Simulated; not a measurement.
Single-point calculation, with input and output: SnS$_{2}$

- system: SnS$_{2}$ (P-3m1, 3 atoms in the cell)
- method: DFT, LDA, all-electron LAPW, scalar-relativistic; levels at fixed fractional wave vectors of a strained or displaced cell, no spin polarisation

The structure derives from an entry of the Crystallography Open Database. It belongs to a series of runs on one base structure; here: film at in-plane strain -0.005.

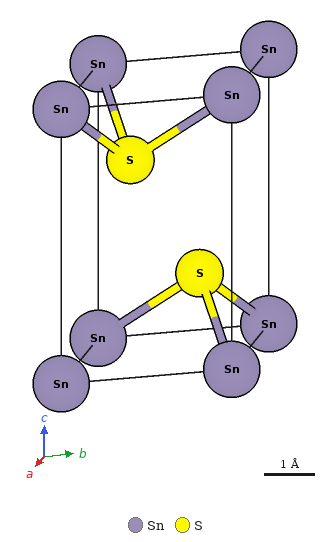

Figure 1. The input geometry (ball-and-stick view of the cell of the calculation, seen slightly off an axis). Near neighbours in the crystal (not all of them lie inside the picture): Sn has 6 S at 2.55 Å; S has 3 Sn at 2.55 Å.

Input file
```yaml
crystal:
  lattice:
    - [3.61406374152, 0.0, 0.0]
    - [-1.80703187076, 3.12987101105, 0.0]
    - [0.0, 0.0, 5.72626943201]
  atoms:
    - { symbol: Sn, position: [0.0, 0.0, 0.0] }
    - { symbol: S, position: [0.333333333333, 0.666666666667, 0.257230541101] }
    - { symbol: S, position: [0.666666666667, 0.333333333333, 0.742769458899] }
kpoints:
  mp_grid: { grid: [6, 6, 4] }
scf:
  occupations: { method: fixed }
  convergence: { dr2_threshold: 1.0e-10 }
hamiltonian:
  xc: lda
  pseudopotentials: { kind: all_electron, lapw: { basis_error: 0.0005 } }
output:
  forces: true
  stress: true
  eigenstates:
    kpoints:
      - [0.0, 0.0, 0.0]
      - [-0.44413208, 0.444132081, -0.322465687]
      - [1.0e-09, -0.444132081, -0.322465687]
      - [-0.44413208, -1.0e-09, 0.322465687]
      - [-0.666666667, 0.333333333, 0.0]
      - [0.0, 0.0, -0.5]
      - [-0.5, 0.0, 0.0]
      - [-0.5, 0.5, 0.0]
      - [0.0, -0.5, 0.0]
      - [-0.5, 0.0, -0.5]
      - [-0.5, 0.5, 0.5]
      - [0.0, -0.5, 0.5]
  eigenvalues: true
```

Hardware: 1 thread of Arm Neoverse V2, 24 GiB of memory available, shared host.

Launch command:
```bash
dft run input.yaml --threads 1 --pin off --max-ram 3072MiB --backend cpu --events-out ev --progress --plain --runs-dir out
```

Output
```
LAPW: plane waves up to 8.254 Å⁻¹, error target 5.0e-4 eV per atom; small_component_spin mean_spin; S in spheres of 1.116 Å, 14 of its electrons in bands, Dirac shells []; Sn in spheres of 1.438 Å, 22 of its electrons in bands, Dirac shells [] (how accurate: hamiltonian.pseudopotentials.lapw.basis_error, Limitations)
Engine: dft, aarch64-unknown-linux-gnu
Pseudopotentials: kind: all_electron
Pseudopotential: Sn, LAPW, valence charge 22, lapw/all_electron/scalar/gaussian/Sn, Koelling and Harmon's equation, gaussian nucleus
Pseudopotential: S, LAPW, valence charge 14, lapw/all_electron/scalar/gaussian/S, Koelling and Harmon's equation, gaussian nucleus
Functional definition: SPW92
  exchange = slater_x
  correlation = pw_c
davidson cushion auto → on  (no smearing: the cushion is to keep the highest requested band from converging to the state above it; pin scf.eigensolver.cushion to override)
Crystal: 3 atoms, lattice volume = 64.773 Å³
Basis set: ecut = 259.5543240580479 eV, 615 PW (Γ), exchange–correlation at level 2
Bands: 30, of which v1, the nominal top of the filled ones, is band 25 counted from 1 (24 counted from 0)
Symmetry: 12 space group operations
Space group: P-3m1 (ITA 164), of the structure as read, at distance tolerance 4.0e-5 Å
k-points: 24 of 144
Non-local potential: Sn, projectors of the file, none
Non-local potential: S, projectors of the file, none
Initial density: superposition of atomic densities (chi_scale 0.1, normalization cell, long waves kept (reshape's long-wave potential 0.14 eV rms))
Initial wavefunctions: plane waves of lowest kinetic energy (no species holds an atomic orbital)
Functional: x = slater, c = lda
iter 1 solved again at ethr=2.55e-3 eV; its pass at ethr=1.00e-1 eV (dr2=1.27e0 eV) is discarded
SCF iter   1: F=—  HF=-189607.092100 eV  |F-HF|=—  |Δ(HF+E_count)|=         —  Δρ=3.60e-2  dr2=1.27e0  ethr=2.55e-3  ⟨swp⟩=2.0  Hψ=4942  notcnv=0
preconditioner: auto → Resta (q_TF=auto, 2.613 Å⁻¹)  ε∞=3.1  [insulator: Δε(μ)=1.739 eV  Ē_g=16.161 eV  n_scr=22 (ndim 8)  ℏωp=23.5 eV  f_vac=0.048  ε∞_Penn≈3.1]
SCF iter   2: F=—  HF=-189606.618447 eV  |F-HF|=—  |Δ(HF+E_count)|=   4.74e-1  Δρ=1.48e-2  dr2=1.60e-1  ethr=2.55e-3  ⟨swp⟩=3.0  Hψ=2151  notcnv=0
SCF iter   3: F=—  HF=-189606.577352 eV  |F-HF|=—  |Δ(HF+E_count)|=   4.11e-2  Δρ=7.05e-3  dr2=3.69e-2  ethr=3.19e-4  ⟨swp⟩=2.0  Hψ=2069  notcnv=0
iter 4 solved again at ethr=2.50e-6 eV; its pass at ethr=7.38e-5 eV (dr2=1.25e-3 eV) is discarded
SCF iter   4: F=—  HF=-189606.570988 eV  |F-HF|=—  |Δ(HF+E_count)|=         —  Δρ=1.31e-3  dr2=1.23e-3  ethr=2.50e-6  ⟨swp⟩=2.6  Hψ=3670  notcnv=0
the basis was enlarged: its passes take 1.3 MiB over the memory plan, 1 of 1 planned eigensolver slots
SCF iter   5: F=—  HF=-189606.570415 eV  |F-HF|=—  |Δ(HF+E_count)|=   5.74e-4  Δρ=3.05e-4  dr2=6.21e-5  ethr=2.47e-6  ⟨swp⟩=3.0  Hψ=2156  notcnv=0
SCF iter   6: F=—  HF=-189606.570392 eV  |F-HF|=—  |Δ(HF+E_count)|=   2.26e-5  Δρ=1.27e-4  dr2=1.06e-5  ethr=1.24e-7  ⟨swp⟩=3.0  Hψ=2110  notcnv=0
SCF iter   7: F=—  HF=-189606.570398 eV  |F-HF|=—  |Δ(HF+E_count)|=   5.57e-6  Δρ=2.47e-5  dr2=4.72e-7  ethr=2.13e-8  ⟨swp⟩=3.1  Hψ=2190  notcnv=0
SCF iter   8: F=—  HF=-189606.570398 eV  |F-HF|=—  |Δ(HF+E_count)|=   3.57e-7  Δρ=5.96e-6  dr2=3.07e-8  ethr=9.43e-10  ⟨swp⟩=3.0  Hψ=2259  notcnv=0
SCF iter   9: F=—  HF=-189606.570398 eV  |F-HF|=—  |Δ(HF+E_count)|=   1.41e-8  Δρ=1.54e-6  dr2=2.23e-9  ethr=6.14e-11  ⟨swp⟩=3.1  Hψ=2230  notcnv=0
SCF iter  10: F=—  HF=-189606.570398 eV  |F-HF|=—  |Δ(HF+E_count)|=  4.07e-10  Δρ=4.00e-7  dr2=1.39e-10  ethr=4.47e-12  ⟨swp⟩=3.0  Hψ=2305  notcnv=0
SCF iter  11: F=-189606.570398 eV  HF=-189606.570398 eV  |F-HF|=2.91e-11  |Δ(HF+E_count)|=  1.75e-10  Δρ=9.24e-8  dr2=8.35e-12  ethr=3.76e-12 (applied; sched 1.00e-12)  ⟨swp⟩=2.1  Hψ=2067  notcnv=0
SCF 1 converged in 11 iterations: F = -189606.570398 eV  dr2 = 8.35e-12
```

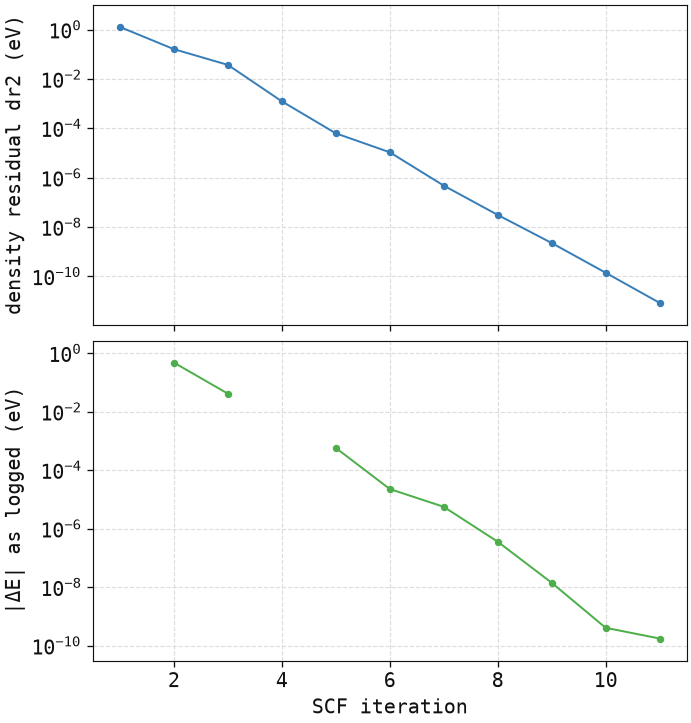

Figure 2. Convergence of the self-consistent field: density residual dr2 and size of the energy change against the SCF iteration. The residual falls at every step.

```
NSCF: frozen V_eff on 12 k-points
SCF converged after 11 iterations
Free energy (F): -189606.570398 eV
Harris-Foulkes:  -189606.570398 eV  (|F-HF|=2.91e-11)
Internal energy: -189606.570398 eV  (E = F + TS)
E sigma→0 (E₀):  -189606.570398 eV
Fermi energy:    8.834812 eV
--- Per-component energies (eV) ---
  E_band       = -3221.201797
  E_kinetic    = 198322.332102
  E_xc         = -5681.599627
  E_electrostatic = -382247.302874  (all electrons and nuclei)
  E_smearing   = -0.000000  (= −TS)
  E_closure    = 0.000000  (closes the sum)
  E_atoms      = -189591.549317  (free atoms, spherical and without spin; not in F)
  Σ components = -189606.570398   (vs F -189606.570398, Δ=0.00e0)
  Basis errors (estimates in eV, not in F): energy 2.1e-4 per atom: plane waves 1.9e-4 (1.1e-4 summed), levels above the bands 0.0e0, relativity 2.4e-9, radial functions 2.2e-5, core shells 1.9e-8; eigenvalues (radial functions only) 4.6e-7; not estimated: angular momenta, meshes, grids; target (lapw.basis_error) 5.0e-4; muffin-tin radii S 1.116 Å, Sn 1.438 Å
--- Forces (eV/Å), atoms counted from 1 ---
  atom   1  Sn     0.00000000     0.00000000     0.00000000
  atom   2  S      0.00000000    -0.00000000    -0.00165420
  atom   3  S      0.00000000     0.00000000     0.00165420
  max |Σ_I F_I| component: 3.47e-18 eV/Å
--- Stress (GPa, compression-positive) ---
        0.883531      -0.000000       0.000000
       -0.000000       0.883531      -0.000000
        0.000000      -0.000000      -0.000846
  P = ⅓ Tr σ = 0.5887 GPa (5.887 kbar)
--- Band table (eV; the first three rows and the last of 24) ---
  k-point 0: bands = ["-194.7875", "-194.7875", "-140.4967", "-140.4967", "-140.4967", "-140.4967", "-140.4610", "-140.4610", "-119.7050", "-75.6380", "-75.6380", "-75.6286", "-12.1796", "-12.1796", "-12.1254", "-12.0959", "-12.0959", "-5.3174", "-3.0616", "2.7422", "8.0823", "8.0823", "8.3453", "8.3453", "8.8348", "10.5469", "12.2113", "14.0874", "14.0874", "17.6267"]
  k-point 1: bands = ["-194.7875", "-194.7875", "-140.4967", "-140.4967", "-140.4967", "-140.4967", "-140.4610", "-140.4610", "-119.7050", "-75.6380", "-75.6380", "-75.6286", "-12.1796", "-12.1796", "-12.1253", "-12.0959", "-12.0959", "-5.2118", "-3.3142", "3.3233", "7.6309", "8.0079", "8.0079", "8.4566", "8.4566", "11.3717", "12.2730", "13.9077", "13.9077", "17.4498"]
  k-point 2: bands = ["-194.7875", "-194.7875", "-140.4967", "-140.4967", "-140.4967", "-140.4967", "-140.4610", "-140.4610", "-119.7050", "-75.6380", "-75.6380", "-75.6286", "-12.1796", "-12.1796", "-12.1251", "-12.0959", "-12.0959", "-5.0804", "-3.5786", "4.1392", "6.4959", "7.9600", "7.9600", "8.5426", "8.5426", "11.9028", "12.3181", "13.7414", "13.7414", "17.1038"]
  k-point 23: bands = ["-194.7875", "-194.7875", "-140.4967", "-140.4967", "-140.4967", "-140.4967", "-140.4610", "-140.4610", "-119.7049", "-75.6385", "-75.6385", "-75.6286", "-12.2055", "-12.2055", "-12.0965", "-12.0965", "-12.0660", "-2.6088", "-2.6088", "1.3973", "4.3976", "4.3976", "4.8870", "8.4367", "8.4367", "11.7971", "13.8028", "13.8028", "15.5692", "17.1089"]
```

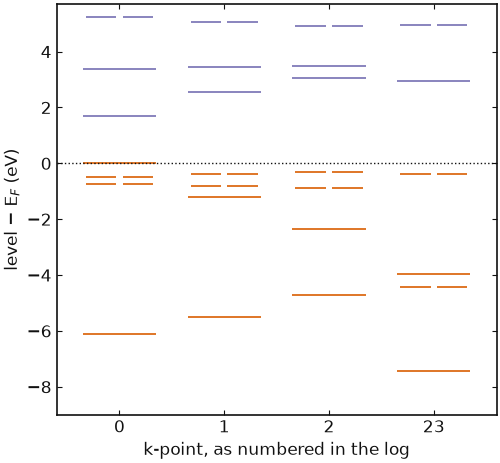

Figure 3. Kohn–Sham levels near the Fermi level (dotted) at the few k-points that the log prints; levels within 0.02 eV of each other stand side by side. Among these points the highest filled and lowest empty levels are 1.71 eV apart; the gap on the full mesh, 1.21 eV, has an edge at a point that isn't printed.

Key numbers

| quantity | value |
| --- | --- |
| outcome | converged |
| space group (tolerance 0.01 Å) | P-3m1 (164) |
| electrons in bands (core shells apart) | 50 |
| free energy | −189606.5704 eV |
| Fermi energy | 8.835 eV |
| gap on the k-point mesh | 1.21 eV |
| pressure | 0.59 GPa |
| largest force (length of the vector) | 0.002 eV/Å |
| wall time | 13 s |
| peak memory | 0.34 GiB |
